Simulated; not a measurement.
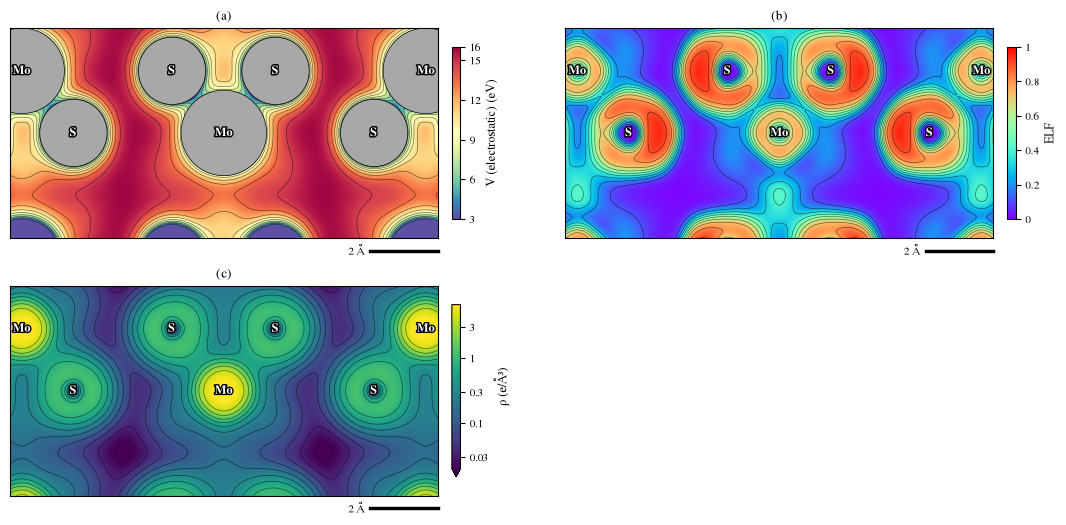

MoS2. (a) electrostatic potential energy of an electron; (b) ELF; (c) valence pseudo-density on the (110) plane of the conventional cell. Grey discs cover the atomic cores in the potential map.

Space group P6₃/mmc; changed on purpose from its base cell (in-plane strain +0.02, out-of-plane length and atoms relaxed by PAW); computed pressure about −4 GPa in this cell; computed without spin polarisation.

These are results of an electronic-structure code, DFT, LDA, PAW with the program's default frozen-core files, scalar-relativistic; relaxation of cell and atoms, not measurements.

The density is the valence pseudo-density of a PAW calculation; it isn't the true density close to the nuclei.

The calculation's input:

```
crystal:
  lattice:
    - [3.18461187337, 0.0, 0.0]
    - [-1.59230593669, 2.75795478353, 0.0]
    - [0.0, 0.0, 11.93114736094]
  atoms:
    - { symbol: Mo, position: [0.333333333333, 0.666666666667, 0.25] }
    - { symbol: Mo, position: [0.666666666667, 0.333333333333, 0.75] }
    - { symbol: S, position: [0.333333333333, 0.666666666667, 0.621294047094] }
    - { symbol: S, position: [0.666666666667, 0.333333333333, 0.121294047094] }
    - { symbol: S, position: [0.333333333333, 0.666666666667, 0.878705952906] }
    - { symbol: S, position: [0.666666666667, 0.333333333333, 0.378705952906] }
kpoints:
  mp_grid: { grid: [6, 6, 2] }
scf:
  occupations: { method: fixed }
hamiltonian:
  xc: lda
  pseudopotentials: { kind: paw }
relax:
  f_tol: 0.002
  max_steps: 80
  cell: { fix: [a, b, gamma] }
output:
  forces: true
  stress: true
  write_density: true
  write_potential: true
  elf: true
  volumetric_format: npy
```

Command:

```sh
dft run input.yaml --threads 1 --pin off --max-ram 3072MiB --backend cpu --events-out ev --progress --plain --runs-dir out
```

Below, planes, directions and counts refer to the conventional cell (a = 3.18 Å, b = 3.18 Å, c = 11.97 Å, α = 90.00°, β = 90.00°, γ = 120.00°).

The fields are those of the run's last geometry, not of the input's.

### Describe what can be read from this map.

The plane passes through Mo and S nuclei. Mo–S (2.39 Å): the density is about 0.62 e/Å³ at the midpoint; the ELF peaks at about 0.85 in the valence shell of S, 0.8 Å from its nucleus, and is about 0.45 at the midpoint. Between the atoms the lowest density in this plane is 0.02 e/Å³. The features right at Mo lie inside the PAW spheres, where the map follows smoothed inner orbitals and isn't to be read closely. Outside the cores the potential energy rises away from the atoms and is highest about 2.3 Å from the nearest atoms; its zero is arbitrary.

The LDA relaxation behind this (6 atoms in its input) took 7.3 s (wall time) on one thread of Intel Xeon Platinum 8488C (Sapphire Rapids), with a peak memory of 0.41 GiB. The host was shared with other jobs. The program was a development build.
